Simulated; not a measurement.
# SnH2+ (doublet): PBE, BLYP, r2SCAN, B97M-V, PBE0, B3LYP, wB97M-V, B2PLYP over vertical gaps between states, def2-QZVPP

Aim: run SnH2+ (doublet) with these functionals over vertical gaps between states, and hold them against the top wave-function level at the same points.

The runs use an electronic-structure code, Gaussian basis; def2-QZVPP, all electrons in the functionals, frozen cores in the correlation of double hybrids and RPA.

Plan: PBE, BLYP, r2SCAN, B97M-V, PBE0, B3LYP, wB97M-V, B2PLYP, at charge 1, doublet; charge 1, quartet.

4 further runs of the same task are left out: 4 set aside as unsound or not needed.

## 1. The geometry

The geometry is a PBE0/def2-TZVP stationary point (not a proven minimum). No spin-orbit coupling is included. Elements past krypton take def2 core potentials.

3 atoms, charge 1, spin multiplicity 2.

Atoms are counted from 1 here; the program's logs count them from 0.

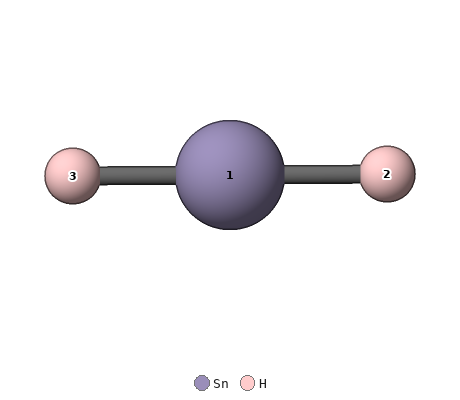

The geometry (tin purple, hydrogen pink); atoms are numbered from 1 in the order of the file.

No dispersion term is added; B97M-V, wB97M-V hold VV10 nonlocal correlation. B3LYP takes the VWN-RPA correlation.

The geometry shown and the zero of energy belong to the point charge 1, doublet. The yardstick, RCCSD(T), and other wave-function levels (R restricted, U unrestricted, valence and pair active spaces) come from earlier runs.

## 2. PBE, charge 1, doublet

Contents of in.yaml:

```yaml
crystal:
  periodic: [false, false, false]
  atoms:
    - {symbol: Sn, position_ang: [0.000000, 0.000000, 0.000000]}
    - {symbol: H, position_ang: [0.000000, 0.000000, -1.655400]}
    - {symbol: H, position_ang: [0.000000, 0.000000, 1.655400]}
basis:
  gaussian: {orbitals: "def2-QZVPP.json"}
total_charge: 1
magnetization: {spin_polarized: true, initial_magnetization: 1}
hamiltonian: {xc: {name: PBE}}
output: {orbitals: {seedname: orbitals}}
```

The run is started by

```sh
$ dft run in.yaml --threads 1 --pin off --events-out ev --progress --plain --max-ram 2393MiB
```

Standard output:

```text
Functional definition: PBE
  name "PBE"
  cite "Perdew, Burke & Ernzerhof, Phys. Rev. Lett. 77, 3865 (1996) doi:10.1103/PhysRevLett.77.3865"
  parent pbe
  parameter kappa = 0.804
  parameter beta = 0.06672455060314922
  exchange = pbe_x(kappa = kappa, mu = beta*pi^2/3)
  correlation = pbe_c(beta = beta)
537 factors; their error is unknown
mean field evaluation 1: about -5850.4134 eV, gradient 1.4e1 eV
mean field evaluation 2: about -5851.7426 eV, gradient 1.3e1 eV
mean field evaluation 4: about -5853.2073 eV, gradient 2.0e0 eV
mean field evaluation 8: about -5853.2246 eV, gradient 1.5e-2 eV
mean field evaluation 16: about -5850.4134 eV, gradient 1.4e1 eV
mean field evaluation 32: about -5851.9113 eV, gradient 4.0e-1 eV
mean field -5853.22460489 eV, -215.1020367714 hartree, gradient 1.0e-5 eV, S^2 0.753184; 4 other end points of the search recorded, 0 dependent functions left out
reference -5853.22464794 eV, -215.1020383535 hartree; 12, 11 occupied and 130, 131 virtual orbitals, 537 factors
Total energy: -5853.22464794 eV, -215.1020383535 hartree
```

It took 7.5 s on 1 thread of Arm Neoverse V2, shared host.

From the report: ⟨S²⟩ of the determinant 0.753 (pure doublet: 0.75).

## 3. PBE, charge 1, quartet

Edit in.yaml of step 2 so:

```diff
@@ -9,3 +9,3 @@
 total_charge: 1
-magnetization: {spin_polarized: true, initial_magnetization: 1}
+magnetization: {spin_polarized: true, initial_magnetization: 3}
 hamiltonian: {xc: {name: PBE}}
```

The command is unchanged.

Standard output:

```text
Functional definition: PBE
  name "PBE"
  cite "Perdew, Burke & Ernzerhof, Phys. Rev. Lett. 77, 3865 (1996) doi:10.1103/PhysRevLett.77.3865"
  parent pbe
  parameter kappa = 0.804
  parameter beta = 0.06672455060314922
  exchange = pbe_x(kappa = kappa, mu = beta*pi^2/3)
  correlation = pbe_c(beta = beta)
537 factors; their error is unknown
mean field evaluation 1: about -5847.4851 eV, gradient 7.2e0 eV
mean field evaluation 2: about -5847.1613 eV, gradient 7.8e0 eV
mean field evaluation 4: about -5847.8833 eV, gradient 1.6e0 eV
mean field evaluation 8: about -5847.8998 eV, gradient 9.2e-3 eV
mean field evaluation 16: about -5847.8998 eV, gradient 1.9e-5 eV
mean field evaluation 32: about -5847.6127 eV, gradient 7.2e-6 eV
mean field -5847.89984733 eV, -214.9063555406 hartree, gradient 1.5e-6 eV, S^2 3.752205; 6 other end points of the search recorded, 0 dependent functions left out
reference -5847.89989298 eV, -214.9063572182 hartree; 13, 10 occupied and 129, 132 virtual orbitals, 537 factors
Total energy: -5847.89989298 eV, -214.9063572182 hartree
```

It took 11 s on 1 thread of Arm Neoverse V2, shared host.

From the report: ⟨S²⟩ of the determinant 3.752 (pure quartet: 3.75).

From charge 1, doublet: +513.8 kJ/mol.

## 4. BLYP, charge 1, doublet

Edit in.yaml of step 3 so:

```diff
@@ -9,4 +9,3 @@
 total_charge: 1
-magnetization: {spin_polarized: true, initial_magnetization: 3}
-hamiltonian: {xc: {name: PBE}}
-output: {orbitals: {seedname: orbitals}}
+magnetization: {spin_polarized: true, initial_magnetization: 1}
+hamiltonian: {xc: {name: BLYP}}
```

The command is unchanged.

Standard output:

```text
Functional definition: BLYP
  name "BLYP"
  cite "Becke, Phys. Rev. A 38, 3098 (1988) doi:10.1103/PhysRevA.38.3098"
  cite "Lee, Yang & Parr, Phys. Rev. B 37, 785 (1988) doi:10.1103/PhysRevB.37.785"
  parameter beta = 0.0042
  parameter a = 0.04918
  parameter b = 0.132
  parameter c = 0.2533
  parameter d = 0.349
  exchange = b88_x(beta = beta)
  correlation = lyp_c(a = a, b = b, c = c, d = d)
537 factors; their error is unknown
mean field evaluation 1: about -5849.1932 eV, gradient 1.5e1 eV
mean field evaluation 2: about -5850.3990 eV, gradient 1.3e1 eV
mean field evaluation 4: about -5851.9633 eV, gradient 3.3e0 eV
mean field evaluation 8: about -5852.0156 eV, gradient 1.0e0 eV
mean field evaluation 16: about -5852.0156 eV, gradient 1.7e-4 eV
mean field evaluation 32: about -5852.0156 eV, gradient 4.8e-4 eV
mean field -5852.01556021 eV, -215.0576051990 hartree, gradient 2.2e-5 eV, S^2 0.752065; 6 other end points of the search recorded, 0 dependent functions left out
reference -5852.01582744 eV, -215.0576150196 hartree; 12, 11 occupied and 130, 131 virtual orbitals, 537 factors
Total energy: -5852.01582744 eV, -215.0576150196 hartree
```

Run time: 8.5 s. Hardware: 1 thread of Arm Neoverse V2, shared host.

From the report: ⟨S²⟩ of the determinant 0.752 (pure doublet: 0.75).

## 5. BLYP, charge 1, quartet

Edit in.yaml of step 4 so:

```diff
@@ -9,3 +9,3 @@
 total_charge: 1
-magnetization: {spin_polarized: true, initial_magnetization: 1}
+magnetization: {spin_polarized: true, initial_magnetization: 3}
 hamiltonian: {xc: {name: BLYP}}
```

Launched as before.

Standard output:

```text
Functional definition: BLYP
  name "BLYP"
  cite "Becke, Phys. Rev. A 38, 3098 (1988) doi:10.1103/PhysRevA.38.3098"
  cite "Lee, Yang & Parr, Phys. Rev. B 37, 785 (1988) doi:10.1103/PhysRevB.37.785"
  parameter beta = 0.0042
  parameter a = 0.04918
  parameter b = 0.132
  parameter c = 0.2533
  parameter d = 0.349
  exchange = b88_x(beta = beta)
  correlation = lyp_c(a = a, b = b, c = c, d = d)
537 factors; their error is unknown
mean field evaluation 1: about -5846.2128 eV, gradient 7.5e0 eV
mean field evaluation 2: about -5845.7861 eV, gradient 8.0e0 eV
mean field evaluation 4: about -5846.6277 eV, gradient 2.6e0 eV
mean field evaluation 8: about -5846.6523 eV, gradient 2.0e0 eV
mean field evaluation 16: about -5846.6659 eV, gradient 2.0e-5 eV
mean field evaluation 32: about -5846.6659 eV, gradient 7.9e-2 eV
mean field evaluation 64: about -5846.2622 eV, gradient 1.9e-1 eV
mean field -5846.66588302 eV, -214.8610081886 hartree, gradient 4.7e-6 eV, S^2 3.752004; 7 other end points of the search recorded, 0 dependent functions left out
reference -5846.66615307 eV, -214.8610181128 hartree; 13, 10 occupied and 129, 132 virtual orbitals, 537 factors
Total energy: -5846.66615307 eV, -214.8610181128 hartree
```

Run time: 15 s. Hardware: 1 thread of Arm Neoverse V2, shared host.

From the report: ⟨S²⟩ of the determinant 3.752 (pure quartet: 3.75).

From charge 1, doublet: +516.2 kJ/mol.

## 6. r2SCAN, charge 1, doublet

Edit in.yaml of step 5 so:

```diff
@@ -9,3 +9,3 @@
 total_charge: 1
-magnetization: {spin_polarized: true, initial_magnetization: 3}
-hamiltonian: {xc: {name: BLYP}}
+magnetization: {spin_polarized: true, initial_magnetization: 1}
+hamiltonian: {xc: {name: r2SCAN}}
```

The command is unchanged.

Standard output:

```text
Functional definition: r2SCAN
  name "r2SCAN"
  cite "Furness, Kaplan, Ning, Perdew & Sun, J. Phys. Chem. Lett. 11, 8208 (2020) doi:10.1021/acs.jpclett.0c02405"
  cite "Furness, Kaplan, Ning, Perdew & Sun, J. Phys. Chem. Lett. 11, 9248 (2020) doi:10.1021/acs.jpclett.0c03077"
  parent r2scan
  parameter k0 = 0.174
  parameter k1 = 0.065
  parameter a1 = 4.9479
  exchange = r2scan_x(k0 = k0, k1 = k1, a1 = a1)
  correlation = r2scan_c
537 factors; their error is unknown
mean field evaluation 1: about -5852.9722 eV, gradient 1.3e1 eV
mean field evaluation 2: about -5854.4739 eV, gradient 1.1e1 eV
mean field evaluation 4: about -5855.5273 eV, gradient 1.9e0 eV
mean field evaluation 8: about -5855.5573 eV, gradient 1.6e-2 eV
mean field evaluation 16: about -5852.9722 eV, gradient 1.3e1 eV
mean field evaluation 32: about -5855.4219 eV, gradient 4.6e0 eV
mean field -5855.55727347 eV, -215.1877607607 hartree, gradient 1.4e-5 eV, S^2 0.758194; 6 other end points of the search recorded, 0 dependent functions left out
reference -5855.55728782 eV, -215.1877612880 hartree; 12, 11 occupied and 130, 131 virtual orbitals, 537 factors
Total energy: -5855.55728782 eV, -215.1877612880 hartree
```

Wall time 15 s (1 thread of Arm Neoverse V2, shared host).

From the report: ⟨S²⟩ of the determinant 0.758 (pure doublet: 0.75).

## 7. r2SCAN, charge 1, quartet

Edit in.yaml of step 6 so:

```diff
@@ -9,3 +9,3 @@
 total_charge: 1
-magnetization: {spin_polarized: true, initial_magnetization: 1}
+magnetization: {spin_polarized: true, initial_magnetization: 3}
 hamiltonian: {xc: {name: r2SCAN}}
```

The command is unchanged.

Standard output:

```text
Functional definition: r2SCAN
  name "r2SCAN"
  cite "Furness, Kaplan, Ning, Perdew & Sun, J. Phys. Chem. Lett. 11, 8208 (2020) doi:10.1021/acs.jpclett.0c02405"
  cite "Furness, Kaplan, Ning, Perdew & Sun, J. Phys. Chem. Lett. 11, 9248 (2020) doi:10.1021/acs.jpclett.0c03077"
  parent r2scan
  parameter k0 = 0.174
  parameter k1 = 0.065
  parameter a1 = 4.9479
  exchange = r2scan_x(k0 = k0, k1 = k1, a1 = a1)
  correlation = r2scan_c
537 factors; their error is unknown
mean field evaluation 1: about -5849.8618 eV, gradient 7.7e0 eV
mean field evaluation 2: about -5850.1589 eV, gradient 5.5e0 eV
mean field evaluation 4: about -5850.2321 eV, gradient 1.5e-1 eV
mean field evaluation 8: about -5850.2303 eV, gradient 5.8e-3 eV
mean field evaluation 16: about -5850.2292 eV, gradient 5.2e-1 eV
mean field evaluation 32: about -5850.2320 eV, gradient 2.8e-5 eV
mean field evaluation 64: about -5849.9246 eV, gradient 5.7e-1 eV
mean field -5850.23203925 eV, -214.9920620126 hartree, gradient 7.1e-6 eV, S^2 3.759117; 8 other end points of the search recorded, 0 dependent functions left out
reference -5850.23205456 eV, -214.9920625753 hartree; 13, 10 occupied and 129, 132 virtual orbitals, 537 factors
Total energy: -5850.23205456 eV, -214.9920625753 hartree
```

Run time: 30 s. Hardware: 1 thread of Arm Neoverse V2, shared host; peak memory 0.26 GiB.

From the report: ⟨S²⟩ of the determinant 3.759 (pure quartet: 3.75).

From charge 1, doublet: +513.8 kJ/mol.

## 8. B97M-V, charge 1, doublet

Edit in.yaml of step 7 so:

```diff
@@ -9,3 +9,3 @@
 total_charge: 1
-magnetization: {spin_polarized: true, initial_magnetization: 3}
-hamiltonian: {xc: {name: r2SCAN}}
+magnetization: {spin_polarized: true, initial_magnetization: 1}
+hamiltonian: {xc: {name: B97M-V}}
```

Launched as before.

Standard output:

```text
Functional definition: B97M-V
  name "B97M-V"
  cite "Mardirossian & Head-Gordon, J. Chem. Phys. 142, 074111 (2015) doi:10.1063/1.4907719"
  cite "Becke, J. Chem. Phys. 107, 8554 (1997) doi:10.1063/1.475007"
  cite "Vydrov & Van Voorhis, J. Chem. Phys. 133, 244103 (2010) doi:10.1063/1.3521275"
  # Of w^i u^j: cxij and so on, Table III.
  parameter cx00 = 1.000
  parameter cx01 = 1.308
  parameter cx02 = 1.901
  parameter cx10 = 0.416
  parameter cx11 = 3.070
  parameter css00 = 1.000
  parameter css02 = -1.855
  parameter css10 = -5.668
  parameter css32 = -20.497
  parameter css42 = -20.364
  parameter cos00 = 1.000
  parameter cos01 = 1.573
  parameter cos03 = -6.298
  parameter cos10 = 2.535
  parameter cos32 = -6.427
  parameter b = 6.0
  parameter c = 0.01
  gx(w, u) = cx00 + cx01*u + cx02*u^2 + (cx10 + cx11*u)*w
  gss(w, u) = css00 + css02*u^2 + css10*w + (css32*w^3 + css42*w^4)*u^2
  gos(w, u) = cos00 + cos01*u + cos03*u^3 + cos10*w + cos32*w^3*u^2
  exchange = spin_sum(e_x_unif_s*gx(b97_w, b97_u_x))
  correlation = spin_sum(e_c_pw_mod_same_spin*gss(b97_w, b97_u_same))
      + integral(e_c_pw_mod_opposite_spin*gos(b97_w_opposite, b97_u_opposite)) + vv10(b, c)
537 factors; their error is unknown
mean field evaluation 1: about -5850.8601 eV, gradient 1.4e1 eV
mean field evaluation 2: about -5852.2013 eV, gradient 1.1e1 eV
mean field evaluation 4: about -5853.3075 eV, gradient 1.7e0 eV
mean field evaluation 8: about -5853.3197 eV, gradient 1.3e-2 eV
mean field evaluation 16: about -5850.8601 eV, gradient 1.4e1 eV
mean field evaluation 32: about -5852.1735 eV, gradient 4.5e-1 eV
mean field evaluation 64: about -5852.9063 eV, gradient 9.0e0 eV
mean field -5853.31966947 eV, -215.1055303305 hartree, gradient 6.5e-6 eV, S^2 0.752991; 8 other end points of the search recorded, 0 dependent functions left out
reference -5853.31973524 eV, -215.1055327474 hartree; 12, 11 occupied and 130, 131 virtual orbitals, 537 factors
Total energy: -5853.31973524 eV, -215.1055327474 hartree
```

It took 33 s on 1 thread of Arm Neoverse V2, shared host; peak memory 0.29 GiB.

From the report: ⟨S²⟩ of the determinant 0.753 (pure doublet: 0.75).

## 9. B97M-V, charge 1, quartet

Edit in.yaml of step 8 so:

```diff
@@ -9,3 +9,3 @@
 total_charge: 1
-magnetization: {spin_polarized: true, initial_magnetization: 1}
+magnetization: {spin_polarized: true, initial_magnetization: 3}
 hamiltonian: {xc: {name: B97M-V}}
```

The command is unchanged.

Standard output:

```text
Functional definition: B97M-V
  name "B97M-V"
  cite "Mardirossian & Head-Gordon, J. Chem. Phys. 142, 074111 (2015) doi:10.1063/1.4907719"
  cite "Becke, J. Chem. Phys. 107, 8554 (1997) doi:10.1063/1.475007"
  cite "Vydrov & Van Voorhis, J. Chem. Phys. 133, 244103 (2010) doi:10.1063/1.3521275"
  # Of w^i u^j: cxij and so on, Table III.
  parameter cx00 = 1.000
  parameter cx01 = 1.308
  parameter cx02 = 1.901
  parameter cx10 = 0.416
  parameter cx11 = 3.070
  parameter css00 = 1.000
  parameter css02 = -1.855
  parameter css10 = -5.668
  parameter css32 = -20.497
  parameter css42 = -20.364
  parameter cos00 = 1.000
  parameter cos01 = 1.573
  parameter cos03 = -6.298
  parameter cos10 = 2.535
  parameter cos32 = -6.427
  parameter b = 6.0
  parameter c = 0.01
  gx(w, u) = cx00 + cx01*u + cx02*u^2 + (cx10 + cx11*u)*w
  gss(w, u) = css00 + css02*u^2 + css10*w + (css32*w^3 + css42*w^4)*u^2
  gos(w, u) = cos00 + cos01*u + cos03*u^3 + cos10*w + cos32*w^3*u^2
  exchange = spin_sum(e_x_unif_s*gx(b97_w, b97_u_x))
  correlation = spin_sum(e_c_pw_mod_same_spin*gss(b97_w, b97_u_same))
      + integral(e_c_pw_mod_opposite_spin*gos(b97_w_opposite, b97_u_opposite)) + vv10(b, c)
537 factors; their error is unknown
mean field evaluation 1: about -5847.2641 eV, gradient 8.0e0 eV
mean field evaluation 2: about -5846.8702 eV, gradient 8.5e0 eV
mean field evaluation 4: about -5847.6561 eV, gradient 1.6e0 eV
mean field evaluation 8: about -5847.6712 eV, gradient 8.8e-3 eV
mean field evaluation 16: about -5847.6712 eV, gradient 1.0e-5 eV
mean field evaluation 32: about -5847.2476 eV, gradient 3.6e-6 eV
mean field -5847.67118407 eV, -214.8979523206 hartree, gradient 1.1e-5 eV, S^2 3.752447; 6 other end points of the search recorded, 0 dependent functions left out
reference -5847.67125291 eV, -214.8979548506 hartree; 13, 10 occupied and 129, 132 virtual orbitals, 537 factors
Total energy: -5847.67125291 eV, -214.8979548506 hartree
```

Wall time 29 s (1 thread of Arm Neoverse V2, shared host); peak memory 0.29 GiB.

From the report: ⟨S²⟩ of the determinant 3.752 (pure quartet: 3.75).

From charge 1, doublet: +545.0 kJ/mol.

## 10. PBE0, charge 1, doublet

Edit in.yaml of step 9 so:

```diff
@@ -9,3 +9,4 @@
 total_charge: 1
-magnetization: {spin_polarized: true, initial_magnetization: 3}
-hamiltonian: {xc: {name: B97M-V}}
+magnetization: {spin_polarized: true, initial_magnetization: 1}
+hamiltonian: {xc: {name: PBE0}}
+output: {orbitals: {seedname: orbitals}}
```

Same command.

Standard output:

```text
Functional definition: PBE0
  name "PBE0"
  cite "Adamo & Barone, J. Chem. Phys. 110, 6158 (1999) doi:10.1063/1.478522"
  cite "Perdew, Burke & Ernzerhof, Phys. Rev. Lett. 77, 3865 (1996) doi:10.1103/PhysRevLett.77.3865"
  parent pbe
  parameter a = 0.25
  parameter kappa = 0.804
  parameter beta = 0.06672455060314922
  exchange = (1 - a)*pbe_x(kappa = kappa, mu = beta*pi^2/3) + a*exact_x
  correlation = pbe_c(beta = beta)
589 factors; their error is unknown
mean field evaluation 1: about -5851.1482 eV, gradient 1.1e1 eV
mean field evaluation 2: about -5852.6610 eV, gradient 9.3e0 eV
mean field evaluation 4: about -5853.4153 eV, gradient 1.5e0 eV
mean field evaluation 8: about -5853.5027 eV, gradient 3.1e-2 eV
mean field evaluation 16: about -5851.1482 eV, gradient 1.1e1 eV
mean field evaluation 32: about -5853.5028 eV, gradient 2.0e-6 eV
mean field -5853.50275488 eV, -215.1122585950 hartree, gradient 1.0e-5 eV, S^2 0.755661; 3 other end points of the search recorded, 0 dependent functions left out
reference -5853.50278637 eV, -215.1122597525 hartree; 12, 11 occupied and 130, 131 virtual orbitals, 589 factors
Total energy: -5853.50278637 eV, -215.1122597525 hartree
```

Wall time 6.5 s (1 thread of Arm Neoverse V2, shared host).

From the report: ⟨S²⟩ of the determinant 0.756 (pure doublet: 0.75).

## 11. PBE0, charge 1, quartet

Edit in.yaml of step 10 so:

```diff
@@ -9,3 +9,3 @@
 total_charge: 1
-magnetization: {spin_polarized: true, initial_magnetization: 1}
+magnetization: {spin_polarized: true, initial_magnetization: 3}
 hamiltonian: {xc: {name: PBE0}}
```

The command is unchanged.

Standard output:

```text
Functional definition: PBE0
  name "PBE0"
  cite "Adamo & Barone, J. Chem. Phys. 110, 6158 (1999) doi:10.1063/1.478522"
  cite "Perdew, Burke & Ernzerhof, Phys. Rev. Lett. 77, 3865 (1996) doi:10.1103/PhysRevLett.77.3865"
  parent pbe
  parameter a = 0.25
  parameter kappa = 0.804
  parameter beta = 0.06672455060314922
  exchange = (1 - a)*pbe_x(kappa = kappa, mu = beta*pi^2/3) + a*exact_x
  correlation = pbe_c(beta = beta)
589 factors; their error is unknown
mean field evaluation 1: about -5847.7956 eV, gradient 6.2e0 eV
mean field evaluation 2: about -5848.0408 eV, gradient 3.6e0 eV
mean field evaluation 4: about -5848.0769 eV, gradient 1.6e-1 eV
mean field evaluation 8: about -5848.1451 eV, gradient 1.5e-2 eV
mean field evaluation 16: about -5848.1451 eV, gradient 5.0e-5 eV
mean field -5848.14510466 eV, -214.9153685811 hartree, gradient 1.5e-6 eV, S^2 3.753343; 1 other end points of the search recorded, 0 dependent functions left out
reference -5848.14513837 eV, -214.9153698199 hartree; 13, 10 occupied and 129, 132 virtual orbitals, 589 factors
Total energy: -5848.14513837 eV, -214.9153698199 hartree
```

It took 7 s on 1 thread of Arm Neoverse V2, shared host; peak memory 0.28 GiB.

From the report: ⟨S²⟩ of the determinant 3.753 (pure quartet: 3.75).

From charge 1, doublet: +516.9 kJ/mol.

## 12. B3LYP, charge 1, doublet

Edit in.yaml of step 11 so:

```diff
@@ -9,4 +9,3 @@
 total_charge: 1
-magnetization: {spin_polarized: true, initial_magnetization: 3}
-hamiltonian: {xc: {name: PBE0}}
-output: {orbitals: {seedname: orbitals}}
+magnetization: {spin_polarized: true, initial_magnetization: 1}
+hamiltonian: {xc: {name: B3LYP}}
```

Launched as before.

Standard output:

```text
Functional definition: B3LYP
  name "B3LYP"
  cite "Stephens, Devlin, Chabalowski & Frisch, J. Phys. Chem. 98, 11623 (1994) doi:10.1021/j100096a001"
  cite "Becke, Phys. Rev. A 38, 3098 (1988) doi:10.1103/PhysRevA.38.3098"
  cite "Lee, Yang & Parr, Phys. Rev. B 37, 785 (1988) doi:10.1103/PhysRevB.37.785"
  cite "Vosko, Wilk & Nusair, Can. J. Phys. 58, 1200 (1980) doi:10.1139/p80-159"
  parameter a0 = 0.2
  parameter ax = 0.72
  parameter ac = 0.81
  exchange = (1 - a0 - ax)*slater_x + ax*b88_x + a0*exact_x
  correlation = (1 - ac)*vwn_rpa_c + ac*lyp_c
584 factors; their error is unknown
mean field evaluation 1: about -5853.0793 eV, gradient 1.2e1 eV
mean field evaluation 2: about -5854.4799 eV, gradient 1.0e1 eV
mean field evaluation 4: about -5855.3938 eV, gradient 1.6e0 eV
mean field evaluation 8: about -5855.4646 eV, gradient 2.3e-2 eV
mean field evaluation 16: about -5854.1753 eV, gradient 9.3e-1 eV
mean field evaluation 32: about -5854.8564 eV, gradient 2.5e0 eV
mean field -5855.46458022 eV, -215.1843543468 hartree, gradient 4.2e-5 eV, S^2 0.753468; 4 other end points of the search recorded, 0 dependent functions left out
reference -5855.46477886 eV, -215.1843616466 hartree; 12, 11 occupied and 130, 131 virtual orbitals, 584 factors
Total energy: -5855.46477886 eV, -215.1843616466 hartree
```

Run time: 8.5 s. Hardware: 1 thread of Arm Neoverse V2, shared host.

From the report: ⟨S²⟩ of the determinant 0.753 (pure doublet: 0.75).

(Continued in part 2 of 2.)
